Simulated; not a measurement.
# Neighbours in K₂CaC₂O₆, shell by shell

K₂CaC₂O₆ in the trigonal space group R3̄m, a = 5.435 Å and c = 18.611 Å. Cell and atoms were relaxed with PBE.

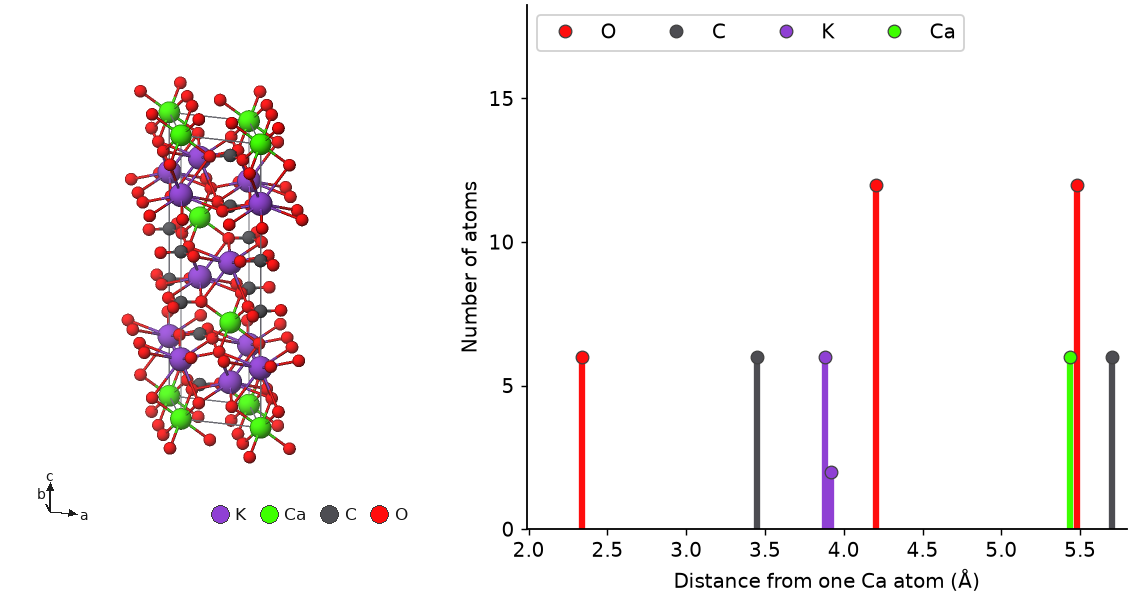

Counting outward from one Ca, the atoms come in shells: 6 O at 2.34 Å, 6 C at 3.45 Å, 6 K at 3.88 Å and 2 K at 3.92 Å. A pair distribution function has its peaks at these distances, each broadened by the atoms' motion. The nearest other Ca atoms lie 5.43 Å away, 2.32 times as far as the first shell.

| distance (Å) | element | atoms |
| --- | --- | --- |
| 2.342 | O | 6 |
| 3.452 | C | 6 |
| 3.881 | K | 6 |
| 3.919 | K | 2 |
| 4.208 | O | 12 |
| 5.435 | Ca | 6 |
| 5.483 | O | 12 |
| 5.704 | C | 6 |

The relaxed cell's volume is 4.5 % larger than the measured one.

Measured cost: 42 s on 4 threads of Arm Neoverse V1, shared host (cell relaxation, PBE, K2CaC2O6, 11 atoms, k-mesh 6×6×6, cutoff 420 eV).
